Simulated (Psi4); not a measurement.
# S2O (SMILES O=S=S) at BLYP/def2-TZVP

Aim: the vertical ionisation energy of S2O at BLYP/def2-TZVP, from 2 runs. 

The calculation is run with Psi4 1.11.

**The experiment to reproduce.**

NIST CCCBDB quotes, for the gas: dipole moment 1.47 D.

The results are compared with them further down.

## 1. The molecule

The species is S2O (3 atoms), meant as a singlet with charge 0. As SMILES, `O=S=S`. The coordinates come from a PBE0-D4/def2-TZVP relaxation.

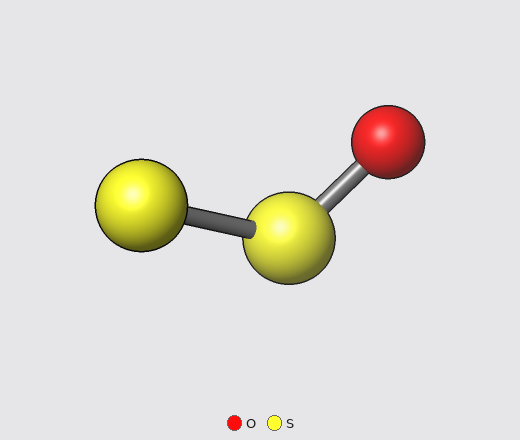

The structure, seen from a chosen angle (oxygen red, sulfur yellow).

## 2. Energy and gradient at BLYP/def2-TZVP

Input file input.json:

```json
{
  "schema_name": "qcschema_input",
  "schema_version": 1,
  "molecule": {
    "schema_name": "qcschema_molecule",
    "schema_version": 2,
    "symbols": ["O", "S", "S"],
    "geometry": [0.85345701, 2.27526805, 0.93195623, 0.99989189, -0.38835762, 0.28145581, -1.85333, -1.88691043, -1.21341204],
    "molecular_charge": 0,
    "molecular_multiplicity": 1,
    "fix_symmetry": "c1",
    "fix_com": true,
    "fix_orientation": true
  },
  "driver": "gradient",
  "model": {
    "method": "blyp",
    "basis": "def2-TZVP"
  },
  "keywords": {
    "puream": true,
    "e_convergence": 1e-09,
    "d_convergence": 1e-08,
    "scf_type": "pk",
    "dft_radial_points": 99,
    "dft_spherical_points": 590,
    "scf_properties": ["DIPOLE", "WIBERG_LOWDIN_INDICES", "LOWDIN_CHARGES"]
  }
}
```

The run is started by

```sh
psi4 --qcschema input.json -n 1 --memory 2200MB
```

stdout:

```text
[...]
  Running in c1 symmetry.
[...]
  Nuclear repulsion =  142.341724245657076
[...]
  Multiplicity = 1
[...]
  Nalpha       = 20
  Nbeta        = 20
[...]
    Number of basis functions: 105
[...]
   @RKS iter   1:  -871.40007429768878    2.45413e-01   8.56241e-03 ADIIS/DIIS
[...]
   @RKS iter  14:  -871.65423575920238   -9.77707e-12   1.52380e-09 DIIS
[...]
    Orbital Energies [Eh]
    ---------------------
    Doubly Occupied:
       1A    -88.244526     2A    -88.132724     3A    -18.813327
       4A     -7.793601     5A     -7.696425     6A     -5.822086
       7A     -5.821030     8A     -5.816110     9A     -5.724159
      10A     -5.723741    11A     -5.716311    12A     -0.995852
      13A     -0.745385    14A     -0.542446    15A     -0.411066
      16A     -0.407372    17A     -0.400723    18A     -0.282376
      19A     -0.265654    20A     -0.245943
[...]
  @RKS Final Energy:  -871.65423575920238
   => Energetics <=
    Nuclear Repulsion Energy =            142.3417242456570762
    One-Electron Energy =               -1486.0220744244741127
    Two-Electron Energy =                 532.0183796755779895
    DFT Exchange-Correlation Energy =     -59.9922652559634386
    Empirical Dispersion Energy =           0.0000000000000000
    VV10 Nonlocal Energy =                  0.0000000000000000
    Total Energy =                       -871.6542357592023791
[...]
 Multipole Moments:
 ------------------------------------------------------------------------------------
     Multipole            Electronic (a.u.)      Nuclear  (a.u.)        Total (a.u.)
 ------------------------------------------------------------------------------------
 L = 1.  Multiply by 2.5417464519 to convert [e a0] to [Debye]
 Dipole X            :          6.9752893           -6.8273537            0.1479356
 Dipole Y            :         17.6708920          -18.2021444           -0.5312524
 Dipole Z            :          7.3715673           -7.4556498           -0.0840826
 Magnitude           :                                                    0.5578386
[...]
  -Total Gradient:
     Atom            X                  Y                   Z
    ------   -----------------  -----------------  -----------------
       1        0.000781469618    -0.035562416893    -0.009136229174
       2       -0.021470395914     0.023581535629    -0.001998980187
       3        0.020682294112     0.011955539152     0.011125934221
[...]
```

The result, in JSON:

```text
{
 "driver": "gradient",
 "model": {
  "method": "blyp",
  "basis": "def2-TZVP"
 },
 "success": true,
 "return_result": [0.0007814696177399667, -0.03556241689278805, -0.00913622917358363, -0.02147039591420702, 0.023581535628631967, -0.0019989801872396275, 0.020682294112481514, 0.011955539152255779, 0.01112593422144223],
 "properties": {
  "calcinfo_nbasis": 105,
  "calcinfo_nmo": 105,
  "calcinfo_nalpha": 20,
  "calcinfo_nbeta": 20,
  "calcinfo_natom": 3,
  "nuclear_repulsion_energy": 142.34172424565708,
  "return_energy": -871.6542357592024,
  "return_gradient": [0.0007814696177399667, -0.03556241689278805, -0.00913622917358363, -0.02147039591420702, 0.023581535628631967, -0.0019989801872396275, 0.020682294112481514, 0.011955539152255779, 0.01112593422144223],
  "scf_one_electron_energy": -1486.022074424474,
  "scf_two_electron_energy": 532.018379675578,
  "scf_xc_energy": -59.99226525596344,
  "scf_dipole_moment": [0.1479355823811339, -0.5312524206105955, -0.08408257268506958],
  "scf_total_energy": -871.6542357592024,
  "scf_total_gradient": [0.0007814696177399667, -0.03556241689278805, -0.00913622917358363, -0.02147039591420702, 0.023581535628631967, -0.0019989801872396275, 0.020682294112481514, 0.011955539152255779, 0.01112593422144223],
  "scf_iterations": 14
 }
}
```

Wall time 39 s (1 thread of Intel Xeon at 2.50GHz (Skylake/Cascade Lake), shared host); peak memory 0.85 GiB.

## 3. The doublet cation: a single-point energy at UBLYP/def2-TZVP

Input file os2.in:

```
memory 2200 mb

molecule m {
  1 2
  O
  S 1 R2
  S 2 R3 1 A3

  R2 = 1.453022
  R3 = 1.87997
  A3 = 117.77776
  symmetry c1
}

set basis def2-TZVP
set reference uks
set puream true
set e_convergence 1e-09
set d_convergence 1e-08
set scf_type pk
set dft_radial_points 99
set dft_spherical_points 590
set maxiter 100

energy_value, wavefunction = energy('blyp', return_wfn=True)
oeprop(wavefunction, 'DIPOLE', 'WIBERG_LOWDIN_INDICES', 'QUADRUPOLE')
print_variables()
```

The run is started by

```sh
psi4 -n 1 os2.in os2.out
```

os2.out:

```text
[...]
  Running in c1 symmetry.
[...]
  Nuclear repulsion =  142.341725159711871
[...]
  Multiplicity = 2
[...]
  Nalpha       = 20
  Nbeta        = 19
[...]
    Number of basis functions: 105
[...]
   @UKS iter   1:  -871.03788999907181    6.07597e-01   8.05301e-03 ADIIS/DIIS
[...]
   @UKS iter  18:  -871.27730987601763   -7.04858e-12   4.97417e-09 DIIS
[...]
   @S^2 Observed:                7.552202904E-01
[...]
    Orbital Energies [Eh]
    ---------------------
    Alpha Occupied:
       1A    -88.530554     2A    -88.462440     3A    -19.098434
       4A     -8.079980     5A     -8.020938     6A     -6.107849
       7A     -6.107177     8A     -6.103736     9A     -6.053150
      10A     -6.044684    11A     -6.043933    12A     -1.270319
      13A     -1.043536    14A     -0.828010    15A     -0.689668
      16A     -0.671181    17A     -0.671169    18A     -0.556879
      19A     -0.556356    20A     -0.536975
    Alpha Virtual:
      21A     -0.433858    22A     -0.296385    23A     -0.268585
      24A     -0.109765    25A     -0.089313    26A     -0.068278
[...]
  @UKS Final Energy:  -871.27730987601763
   => Energetics <=
    Nuclear Repulsion Energy =            142.3417251597118707
    One-Electron Energy =               -1474.4087691821259796
    Two-Electron Energy =                 520.4552999787979388
    DFT Exchange-Correlation Energy =     -59.6655658324013700
    Empirical Dispersion Energy =           0.0000000000000000
    VV10 Nonlocal Energy =                  0.0000000000000000
    Total Energy =                       -871.2773098760176254
[...]
 Multipole Moments:
 ------------------------------------------------------------------------------------
     Multipole            Electronic (a.u.)      Nuclear  (a.u.)        Total (a.u.)
 ------------------------------------------------------------------------------------
 L = 1.  Multiply by 2.5417464519 to convert [e a0] to [Debye]
 Dipole X            :          0.2777720            0.0055860            0.2833580
 Dipole Y            :         -0.8499411           -0.0127019           -0.8626430
 Dipole Z            :          0.0000000            0.0000000            0.0000000
 Magnitude           :                                                    0.9079893
 L = 2.  Multiply by 1.3450342976 to convert [e a0^2] to [Debye ang]
 Quadrupole XX       :       -110.2554200           94.8470167          -15.4084033
 Quadrupole XY       :         76.0249309          -77.5784397           -1.5535088
[...]
```

Wall time 34 s (1 thread of Intel Xeon at 2.50GHz (Skylake/Cascade Lake), shared host); peak memory 0.85 GiB.

## 4. Outcome

At BLYP/def2-TZVP:

| quantity | value |
| --- | --- |
| singlet S2O: total energy | -871.65424 Eh |
| singlet S2O: dipole moment | 1.42 D |
| singlet S2O: HOMO energy | -6.69 eV |
| singlet S2O: LUMO energy | -4.51 eV |
| singlet S2O: HOMO–LUMO gap | 2.19 eV |
| singlet S2O: largest force on an atom | 1.889 eV/Å |
| doublet cation: total energy | -871.27731 Eh |
| doublet cation: HOMO energy (highest over α and β) | -14.42 eV |
| doublet cation: LUMO energy (lowest over α and β) | -13.82 eV |
| doublet cation: ⟨S²⟩ | 0.755 |
| vertical ionisation energy (to the doublet cation) | 10.257 eV |

What this shows: The vertical ionisation energy comes to 10.26 eV (237 kcal/mol). The largest force (singlet S2O) is 1.89 eV/Å: the shape isn't a stationary point for this species at this level. −ε(HOMO) before ionisation, 6.69 eV, is 3.56 eV below this ionisation energy. At BLYP/def2-TZVP: Experiment gives 1.47 D for the dipole moment (NIST CCCBDB), so the computed value is 0.05 D (4 %) too low.
